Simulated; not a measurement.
**VN (Fm-3m): from the listed cell to zero pressure**

Aim: the volume at which the pressure of VN (Fm-3m) vanishes.

Method: DFT PBE+U (U_eff = 3.2 eV on V 3d), scalar-relativistic, plane waves, PAW.

These runs use a low cutoff (300 eV) and a coarse mesh on purpose, to show what cheap settings give: their numbers aren't properties of the material.

**1. The system as given**

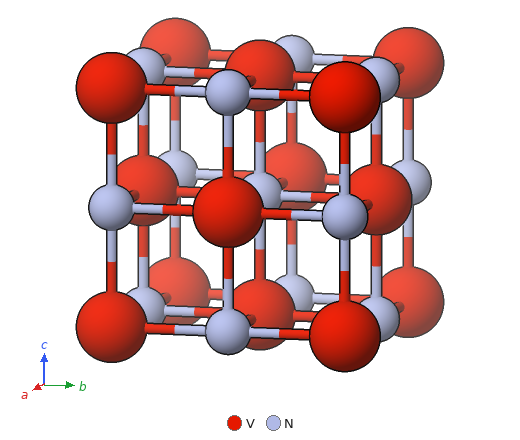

Start, viewed slightly off an axis; vanadium red, nitrogen light blue. Atoms on the faces are drawn again on the opposite ones. The cell drawn here is the conventional one.

Coordinates:

```
V N
1.0
     0.00000    2.06400    2.06400
     2.06400    0.00000    2.06400
     2.06400    2.06400    0.00000
V N
1 1
Direct
  0.00000 0.00000 0.00000
  0.50000 0.50000 0.50000
```

The moments start at V 2.00 μB.

**2. First run, at the start cell**

Input file input.yaml:

```yaml
crystal:
  lattice:
    - [0.0, 2.064, 2.064]
    - [2.064, 0.0, 2.064]
    - [2.064, 2.064, 0.0]
  atoms:
    - { symbol: V, position: [0.0, 0.0, 0.0], spin: 2.0 }
    - { symbol: "N", position: [0.5, 0.5, 0.5] }
basis:
  ecutwfc: 300
  ecutrho_ratio: 4
kpoints:
  mp_grid: { grid: [6, 6, 6] }
hamiltonian:
  xc: pbe
  hubbard: { sites: [{ species: V, l: d, u_eff: 3.25 }] }
scf:
  occupations: { method: gaussian, width: 0.05 }
output:
  forces: true
  stress: true
  eigenvalues: true
  populations: true
  hubbard: { sites: [{ species: V, l: d }] }
magnetization:
  spin_polarized: true
```

Launch:

```console
dft run input.yaml --threads 1 --pin off --max-ram 2560MiB --backend cpu --events-out ev --progress --plain --runs-dir out
```

Log:

```text
Warning: basis.ecutwfc = 300 eV is below the records' recommended 420 eV, and the density's cutoff is lower with it unless basis.ecutrho_ratio is high enough to keep the records' density cutoff: compare with a run at a higher cutoff
Warning: basis.ecutrho_ratio = 4 (ecutrho = 1200 eV) is below the records' recommended 1680 eV
Warning: RAYON_NUM_THREADS=1 ignored (pool sized by the plan → 1); use --threads N
V: projections on atomic orbitals take those of the free atom [Ne] 3s2 3p6 3d3 4s2, of charge +0.00 (hamiltonian.pseudopotentials.projection_atoms); the dataset's partial waves leave at most 5.8e-7 of an orbital's norm unspanned inside its sphere
N: projections on atomic orbitals take those of the free atom [He] 2s2 2p3, of charge +0.00 (hamiltonian.pseudopotentials.projection_atoms); the dataset's partial waves leave at most 9.3e-9 of an orbital's norm unspanned inside its sphere
Engine: dft, x86_64-unknown-linux-gnu
Pseudopotentials: kind: paw
Pseudopotential: V, paw, valence charge 13, recommended cutoff 420 eV (normal), V.paw
Pseudopotential: N, paw, valence charge 5, recommended cutoff 420 eV (normal), N.paw
Functional definition: PBE
  parameter kappa = 0.804
  parameter beta = 0.06672455060314922
  exchange = pbe_x(kappa = kappa, mu = beta*pi^2/3)
  correlation = pbe_c(beta = beta)
Crystal: 2 atoms, lattice volume = 17.586 Å³
Basis set: ecut = 300 eV, 181 PW (Γ), exchange–correlation on 36×36×36 points (8 copies of the dense FFT grid, shifted against one another)
Bands: 14, of which v1, the nominal top of the filled ones, is band 9 counted from 1 (8 counted from 0)
Symmetry: 48 space group operations
Space group: Fm-3m (ITA 225), of the structure as read, at distance tolerance 2.6e-5 Å
Magnetic group: BNS 225.116 (UNI 1618), of the structure as read, at distance tolerance 2.6e-5 Å
k-points: 16 of 216
Non-local potential: V, projectors of the file, l = 0: 3, l = 1: 2, l = 2: 3, l = 3: 1
Non-local potential: N, projectors of the file, l = 0: 2, l = 1: 2, l = 2: 1
PAW form: soft (Blöchl's): semilocal exchange-correlation on the pseudo side does not see the compensation charge
PAW one-centre angular grid: V, 590 points (default); XC on 64 Gauss nodes
PAW one-centre angular grid: N, 110 points (default); XC on 64 Gauss nodes
Initial density: superposition of atomic densities (chi_scale 0.1, normalization cell, long waves kept (reshape's long-wave potential 0.00 eV rms))
Starting moments: Σ|m| = 2 μB on 1 of 2 sites
Initial wavefunctions: pseudopotential atomic-orbital guess
Functional: x = pbe(κ = 0.804, μ = 0.2195149727645171), c = pbe(β = 0.06672455060314922)
SCF iter   1: F=—  HF=-3294.218321 eV  |F-HF|=—  |Δ(HF+E_count)|=         —  Δρ=5.73e-2 (↑5.73e-2 ↓5.12e-2)  dr2=1.20e0  dr2_m=2.26e-1  M=1.639 μB ∫|m|=1.816 μB  β_m=0.30  ethr=3.10e-3  ⟨swp⟩=4.0  Hψ=1958  notcnv=0
preconditioner: auto → none  [insulator: Δε(μ)=0.134 eV  Ē_g=11.199 eV  σ=0.050 eV  W_gap=0.90  n_scr=8 (ndim 8)  ℏωp=28.0 eV  f_vac=0.000  D(μ)=0.56/eV (n_scr^D=0)  ε∞_Penn≈7.3]
SCF iter   2: F=—  HF=-3294.208914 eV  |F-HF|=—  |Δ(HF+E_count)|=   9.41e-3  Δρ=3.53e-2 (↑3.42e-2 ↓3.53e-2)  dr2=3.46e-1  dr2_m=7.61e-2  M=1.658 μB ∫|m|=1.970 μB  β_m=0.30  ethr=3.10e-3  ⟨swp⟩=2.4  Hψ=941  notcnv=0  defer=17
SCF iter   3: F=—  HF=-3294.276597 eV  |F-HF|=—  |Δ(HF+E_count)|=   6.77e-2  Δρ=2.24e-2 (↑2.00e-2 ↓2.24e-2)  dr2=4.51e-2  dr2_m=4.65e-2  M=1.676 μB ∫|m|=1.945 μB  β_m=0.30  ethr=1.92e-3  ⟨swp⟩=2.0  Hψ=711  notcnv=0  defer=17
SCF iter   4: F=—  HF=-3294.346962 eV  |F-HF|=—  |Δ(HF+E_count)|=   7.04e-2  Δρ=1.61e-2 (↑1.61e-2 ↓1.18e-2)  dr2=3.47e-3  dr2_m=3.03e-2  M=1.676 μB ∫|m|=1.929 μB  β_m=0.30  ethr=2.51e-4  ⟨swp⟩=2.5  Hψ=708  notcnv=0  defer=17
SCF iter   5: F=—  HF=-3294.389057 eV  |F-HF|=—  |Δ(HF+E_count)|=   4.21e-2  Δρ=1.04e-2 (↑1.04e-2 ↓9.64e-3)  dr2=6.46e-3  dr2_m=1.45e-2  M=1.693 μB ∫|m|=1.964 μB  β_m=1.00  ethr=1.93e-5  ⟨swp⟩=2.5  Hψ=871  notcnv=0  defer=17
SCF iter   6: F=—  HF=-3294.422725 eV  |F-HF|=—  |Δ(HF+E_count)|=   3.37e-2  Δρ=2.68e-3 (↑2.68e-3 ↓1.17e-3)  dr2=5.96e-4  dr2_m=4.00e-4  M=1.695 μB ∫|m|=1.986 μB  β_m=1.00  ethr=1.93e-5  ⟨swp⟩=2.0  Hψ=953  notcnv=0  defer=16
SCF iter   7: F=—  HF=-3294.434221 eV  |F-HF|=—  |Δ(HF+E_count)|=   1.15e-2  Δρ=1.35e-3 (↑1.35e-3 ↓5.29e-4)  dr2=9.91e-5  dr2_m=9.29e-5  M=1.707 μB ∫|m|=1.993 μB  β_m=1.00  ethr=3.31e-6  ⟨swp⟩=2.5  Hψ=766  notcnv=0  defer=16
SCF iter   8: F=—  HF=-3294.442205 eV  |F-HF|=—  |Δ(HF+E_count)|=   7.98e-3  Δρ=2.20e-3 (↑2.20e-3 ↓1.67e-3)  dr2=4.61e-5  dr2_m=5.84e-4  M=1.736 μB ∫|m|=2.010 μB  β_m=1.00  ethr=5.51e-7  ⟨swp⟩=2.4  Hψ=754  notcnv=0  defer=16
SCF iter   9: F=—  HF=-3294.450616 eV  |F-HF|=—  |Δ(HF+E_count)|=   8.41e-3  Δρ=5.77e-3 (↑5.77e-3 ↓3.66e-3)  dr2=7.12e-4  dr2_m=3.51e-3  M=1.816 μB ∫|m|=2.069 μB  β_m=1.00  ethr=2.56e-7  ⟨swp⟩=2.0  Hψ=727  notcnv=0  defer=16
SCF iter  10: F=—  HF=-3294.462463 eV  |F-HF|=—  |Δ(HF+E_count)|=   1.18e-2  Δρ=9.05e-3 (↑9.05e-3 ↓3.76e-3)  dr2=5.48e-3  dr2_m=6.16e-3  M=1.915 μB ∫|m|=2.152 μB  β_m=1.00  ethr=2.56e-7  ⟨swp⟩=2.0  Hψ=736  notcnv=0  defer=16
SCF iter  11: F=—  HF=-3294.473981 eV  |F-HF|=—  |Δ(HF+E_count)|=   1.15e-2  Δρ=5.32e-3 (↑5.32e-3 ↓2.71e-3)  dr2=8.62e-3  dr2_m=3.62e-4  M=1.917 μB ∫|m|=2.166 μB  β_m=1.00  ethr=2.56e-7  ⟨swp⟩=2.1  Hψ=745  notcnv=0  defer=16
SCF iter  12: F=—  HF=-3294.481026 eV  |F-HF|=—  |Δ(HF+E_count)|=   7.05e-3  Δρ=4.30e-3 (↑4.30e-3 ↓2.75e-3)  dr2=5.85e-3  dr2_m=1.21e-4  M=1.917 μB ∫|m|=2.171 μB  β_m=0.30  ethr=2.56e-7  ⟨swp⟩=2.0  Hψ=785  notcnv=0  defer=16
Mixer restart at iter 12: flushing history
spin-set hold released at iteration 12 (site moments contracting): the magnetisation degrees of freedom join the quasi-Newton model from the next iteration; the mixer history was flushed
SCF iter  13: F=—  HF=-3294.484534 eV  |F-HF|=—  |Δ(HF+E_count)|=   3.51e-3  Δρ=2.72e-3 (↑2.72e-3 ↓1.73e-3)  dr2=1.65e-3  dr2_m=8.52e-5  M=1.917 μB ∫|m|=2.163 μB  β_m=0.40  ethr=2.56e-7  ⟨swp⟩=2.5  Hψ=905  notcnv=0  defer=16
SCF iter  14: F=—  HF=-3294.487670 eV  |F-HF|=—  |Δ(HF+E_count)|=   3.14e-3  Δρ=1.97e-3 (↑1.97e-3 ↓9.51e-4)  dr2=8.78e-4  dr2_m=5.45e-5  M=1.917 μB ∫|m|=2.169 μB  β_m=0.56  ethr=2.56e-7  ⟨swp⟩=2.7  Hψ=820  notcnv=0  defer=16
SCF iter  15: F=—  HF=-3294.490134 eV  |F-HF|=—  |Δ(HF+E_count)|=   2.46e-3  Δρ=5.25e-4 (↑5.25e-4 ↓2.81e-4)  dr2=3.59e-5  dr2_m=1.45e-5  M=1.917 μB ∫|m|=2.168 μB  β_m=0.59  ethr=2.56e-7  ⟨swp⟩=2.0  Hψ=763  notcnv=0  defer=16
SCF iter  16: F=—  HF=-3294.490217 eV  |F-HF|=—  |Δ(HF+E_count)|=   8.36e-5  Δρ=1.54e-4 (↑1.54e-4 ↓1.12e-4)  dr2=1.64e-7  dr2_m=2.80e-6  M=1.917 μB ∫|m|=2.168 μB  β_m=0.80  ethr=1.99e-7  ⟨swp⟩=2.3  Hψ=639  notcnv=0  defer=17
SCF iter  17: F=—  HF=-3294.490225 eV  |F-HF|=—  |Δ(HF+E_count)|=   7.52e-6  Δρ=4.84e-5 (↑4.84e-5 ↓1.73e-5)  dr2=2.03e-7  dr2_m=1.67e-7  M=1.917 μB ∫|m|=2.168 μB  β_m=0.90  ethr=5.56e-10  ⟨swp⟩=6.6  Hψ=1896  notcnv=0
iter 18 did not close the SCF: its close was put off for a magnetic moment that had not settled (scf_convergence_deferred on its scf_iter line)
SCF iter  18: F=-3294.490225 eV  HF=-3294.490225 eV  |F-HF|=3.47e-9  |Δ(HF+E_count)|=   7.19e-8  Δρ=1.12e-5 (↑1.12e-5 ↓4.30e-6)  dr2=9.46e-9  dr2_m=9.53e-9  M=1.917 μB ∫|m|=2.167 μB  β_m=0.95  ethr=5.56e-10  ⟨swp⟩=1.6  Hψ=1324  notcnv=0
SCF iter  19: F=-3294.490225 eV  HF=-3294.490225 eV  |F-HF|=2.73e-12  |Δ(HF+E_count)|=   6.04e-9  Δρ=7.54e-7 (↑6.45e-7 ↓7.54e-7)  dr2=7.39e-11  dr2_m=6.23e-11  M=1.917 μB ∫|m|=2.167 μB  ethr=5.26e-11  ⟨swp⟩=1.3  Hψ=1212  notcnv=0
SCF 1 converged in 19 iterations: F = -3294.490225 eV  dr2 = 7.39e-11
Symmetry: 12 space group operations
k-points: 32 of 216
Initial density: read from a saved state, or passed on in memory by an earlier SCF of this step, an earlier step, the calling program or the single point that the run made first
Starting moments: Σ|m| = 2 μB on 1 of 2 sites; this step starts from the density that it was given
SCF iter   1: F=—  HF=-3294.455112 eV  |F-HF|=—  |Δ(HF+E_count)|=         —  Δρ=6.55e-2 (↑6.55e-2 ↓1.44e-6)  dr2=2.89e-1  dr2_m=1.73e-1  M=1.917 μB ∫|m|=1.977 μB  ethr=5.56e-6  ⟨swp⟩=1.0  Hψ=5665  notcnv=0
preconditioner: auto → none  [metal: Δε(μ)=0.044 eV  Ē_g=11.167 eV  σ=0.050 eV  W_gap=0.47  n_scr=8 (ndim 8)  ℏωp=28.0 eV  f_vac=0.000  D(μ)=0.78/eV (n_scr^D=8)]
SCF iter   2: F=—  HF=-3294.612002 eV  |F-HF|=—  |Δ(HF+E_count)|=         —  Δρ=5.51e-3 (↑4.81e-3 ↓5.51e-3)  dr2=1.24e-2  dr2_m=1.29e-3  M=1.917 μB ∫|m|=1.985 μB  ethr=5.56e-6  ⟨swp⟩=1.0  Hψ=4717  notcnv=0
SCF iter   3: F=—  HF=-3294.613839 eV  |F-HF|=—  |Δ(HF+E_count)|=   1.84e-3  Δρ=7.17e-4 (↑7.17e-4 ↓3.19e-4)  dr2=9.23e-5  dr2_m=1.76e-5  M=1.917 μB ∫|m|=1.954 μB  ethr=5.56e-6  ⟨swp⟩=1.0  Hψ=2894  notcnv=0
SCF iter   4: F=—  HF=-3294.613844 eV  |F-HF|=—  |Δ(HF+E_count)|=   4.65e-6  Δρ=2.81e-5 (↑2.81e-5 ↓2.16e-5)  dr2=1.83e-7  dr2_m=2.72e-8  M=1.917 μB ∫|m|=1.952 μB  ethr=5.13e-7  ⟨swp⟩=1.0  Hψ=2065  notcnv=0
SCF iter   5: F=-3294.613844 eV  HF=-3294.613844 eV  |F-HF|=1.11e-8  |Δ(HF+E_count)|=   1.79e-8  Δρ=7.88e-6 (↑7.88e-6 ↓3.78e-6)  dr2=1.25e-8  dr2_m=1.29e-9  M=1.917 μB ∫|m|=1.951 μB  ethr=5.56e-10  ⟨swp⟩=1.0  Hψ=2607  notcnv=0
SCF iter   6: F=-3294.613844 eV  HF=-3294.613844 eV  |F-HF|=1.11e-8  |Δ(HF+E_count)|=  2.73e-12  Δρ=7.88e-6 (↑7.88e-6 ↓3.78e-6)  dr2=1.25e-8  dr2_m=1.30e-9  M=1.917 μB ∫|m|=1.951 μB  ethr=6.93e-11  ⟨swp⟩=1.0  Hψ=2663  notcnv=0
SCF 2 converged in 6 iterations: F = -3294.613844 eV  dr2 = 1.25e-8
iter 1 solved again at ethr=1.07e-9 eV; its pass at ethr=3.10e-3 eV (dr2=1.93e-7 eV) is discarded
SCF iter   1: F=—  HF=-3294.613844 eV  |F-HF|=—  |Δ(HF+E_count)|=         —  Δρ=7.88e-6 (↑7.88e-6 ↓3.78e-6)  dr2=1.24e-8  dr2_m=1.30e-9  M=1.917 μB ∫|m|=1.951 μB  β_m=0.30  ethr=1.07e-9  ⟨swp⟩=2.7  Hψ=6344  notcnv=0
preconditioner: auto → none  [metal: Δε(μ)=0.033 eV  Ē_g=11.054 eV  σ=0.050 eV  W_gap=0.35  n_scr=8 (ndim 8)  ℏωp=28.0 eV  f_vac=0.000  D(μ)=1.30/eV (n_scr^D=14)]
SCF iter   2: F=-3294.613844 eV  HF=-3294.613844 eV  |F-HF|=1.90e-9  |Δ(HF+E_count)|=   4.33e-9  Δρ=3.45e-6 (↑3.45e-6 ↓2.14e-6)  dr2=2.58e-9  dr2_m=3.38e-10  M=1.917 μB ∫|m|=1.951 μB  ethr=6.91e-11  ⟨swp⟩=3.8  Hψ=2491  notcnv=0
SCF 3 converged in 2 iterations: F = -3294.613844 eV  dr2 = 2.58e-9
Symmetry: 4 space group operations
k-points: 68 of 216
Initial wavefunctions: those read from a saved state, or passed on in memory by an earlier step or the calling program
iter 1 solved again at ethr=1.43e-11 eV; its pass at ethr=5.56e-6 eV (dr2=2.58e-9 eV) is discarded
SCF iter   1: F=—  HF=-3294.613844 eV  |F-HF|=—  |Δ(HF+E_count)|=         —  Δρ=3.45e-6 (↑3.45e-6 ↓2.14e-6)  dr2=2.57e-9  dr2_m=3.37e-10  M=1.917 μB ∫|m|=1.951 μB  ethr=1.43e-11  ⟨swp⟩=1.0  Hψ=11246  notcnv=0
SCF iter   2: F=—  HF=-3294.613864 eV  |F-HF|=—  |Δ(HF+E_count)|=   2.06e-5  Δρ=1.51e-4 (↑1.07e-4 ↓1.51e-4)  dr2=6.28e-6  dr2_m=4.52e-7  M=1.917 μB ∫|m|=1.951 μB  ethr=5.56e-6  ⟨swp⟩=1.0  Hψ=8292  notcnv=0
SCF iter   3: F=—  HF=-3294.613863 eV  |F-HF|=—  |Δ(HF+E_count)|=   1.42e-6  Δρ=1.71e-5 (↑1.71e-5 ↓6.39e-6)  dr2=1.80e-8  dr2_m=1.86e-8  M=1.917 μB ∫|m|=1.952 μB  ethr=5.56e-10  ⟨swp⟩=1.8  Hψ=5389  notcnv=0
SCF iter   4: F=-3294.613863 eV  HF=-3294.613863 eV  |F-HF|=3.50e-10  |Δ(HF+E_count)|=   6.79e-7  Δρ=1.44e-6 (↑1.10e-6 ↓1.44e-6)  dr2=5.36e-10  dr2_m=8.02e-11  M=1.917 μB ∫|m|=1.952 μB  ethr=3.14e-10  ⟨swp⟩=1.0  Hψ=4972  notcnv=0
an SCF along what the orbitals of the run's state read of its open shells (or to have them read: on a GPU, or by another smearing), with 44 of the crystal's symmetry operations given up (68 k-points in place of 16), reached no lower state that the run goes on to. This is no proof of a minimum
SCF converged after 2 iterations
Magnetization: 1.9167 μB (9.9583 up, 8.0417 down)
Absolute magnetization: 1.9523 μB (∫|ρ↑−ρ↓|, with the PAW one-centre terms)
Spin contamination: 0.0230 ħ² per cell (⟨S²⟩ above its minimum at these occupations)
Per-site moments (μB) at R_I (Å): [(1.5104018402417028, 0.8513999999999999), (-0.0019976678019880682, 0.8513999999999999)]
Free energy (F): -3294.613844 eV
Harris-Foulkes:  -3294.613844 eV  (|F-HF|=1.90e-9)
Internal energy: -3294.612223 eV  (E = F + TS)
E sigma→0 (E₀):  -3294.613033 eV
Entropy (-TS):   -0.001621 eV (-0.810 meV/atom)
Fermi energy:    17.891099 eV
--- Per-component energies (eV) ---
  E_band       = -101.826396
  E_kinetic    = 473.975035
  E_local      = -967.301780  (includes V_loc(G=0)·N_el)
  E_nonlocal   = 1.167248
  E_hartree    = 428.533153
  E_xc         = -192.534759
  E_vxc        = -244.437341  (∫ρ·V_xc dr)
  E_hubbard    = 2.271805  (on-site DFT+U / exact-exchange correction)
  E_vhub       = -1.258883  (the Hubbard potential's part of the band-sum identity)
  E_paw        = -1242.289070  (= ΣΔE_a)
  E_vpaw       = -221.040070  (= ΣTr[D̂ρ^β])
  E_aug_tail   = 0.001839  (compensation charges beyond the density's cutoff)
  E_ewald      = -1798.435694
  E_smearing   = -0.001621  (= −TS)
  E_closure    = -0.000000  (closes the sum)
  Σ components = -3294.613844   (vs F -3294.613844, Δ=0.00e0)
--- Forces (eV/Å), atoms counted from 1 ---
  atom   1  V     -0.00000000     0.00000000    -0.00000000
  atom   2  N      0.00000000     0.00000000     0.00000000
  max |Σ_I F_I| component: 6.31e-30 eV/Å
--- Stress (GPa, compression-positive) ---
       30.942924       2.510554       2.510554
        2.510554      30.942924       2.510554
        2.510554       2.510554      30.942924
  P = ⅓ Tr σ = 30.9429 GPa (309.429 kbar)
--- Band table (eV; the first three rows and the last of 64) ---
  k-point 0 ↑: bands = ["-47.7174", "-21.4824", "-21.2545", "-21.2545", "0.5520", "14.6083", "14.6083", "16.5413", "16.5413", "16.5850", "17.1880", "18.2642", "18.2642", "24.0903"]
  k-point 1 ↑: bands = ["-47.7005", "-21.5199", "-21.3661", "-21.2691", "1.1014", "13.0743", "13.9519", "14.8130", "16.0609", "16.5010", "17.8081", "20.1605", "20.2890", "25.3530"]
  k-point 2 ↑: bands = ["-47.6696", "-21.6826", "-21.4741", "-21.2996", "2.4316", "10.3650", "12.6585", "13.2393", "16.7169", "17.2310", "18.7636", "22.4957", "22.6367", "25.6366"]
  k-point 31 ↓: bands = ["-45.8388", "-20.5652", "-19.3499", "-19.3499", "3.3934", "10.1726", "13.1682", "13.1682", "21.3593", "21.7606", "21.7606", "24.5812", "24.5812", "24.9590"]
Occupation matrices written to <dir>
--- Löwdin populations: 2 sites ---
  site symbol       q [e]    m [muB]
     0      V     11.9731     1.9308
     1      N      5.9552    -0.0227
  spilling = 0.003986 (of n_electrons = 18.000000)
--- Occupation matrices: 1 shell (run DFT+U table (all-electron-ortho-atomic); ε = 6.85e-3) ---
  V0 d_3D: site group Oh (m-3m)
  V0 d_3D up     Tr n = 2.7425  λ = 0.243 0.312 0.312 0.938 0.938  [xz 0.33 (T2g 1.00) T2g(1.00) | 2× z2 0.49 (Eg 0.99) Eg(0.99) | 2× xz 0.33 (T2g 0.99) T2g(0.99)]
  V0 d_3D dn     Tr n = 0.8283  λ = 0.104 0.104 0.127 0.247 0.247  [2× xz 0.33 (T2g 1.00) T2g(1.00) | xz 0.33 (T2g 1.00) T2g(1.00) | 2× z2 0.50 (Eg 1.00) Eg(1.00)]
  Tr n, λ and their labels are of the run-group-symmetrised matrices; stabiliser: 12 of 96 elements of G0×{1,Θ} (closed), max defect 1.6e-15 at τ = 1.5e-3
```

It took 33 s on 1 thread of AMD EPYC (Zen 3), shared host; peak memory 0.38 GiB.

In short: volume 8.793 Å³/atom, pressure 30.94 GPa, no gap, moments in the atoms' spheres V 1.51 μB.

(Continued in part 2 of 4.)
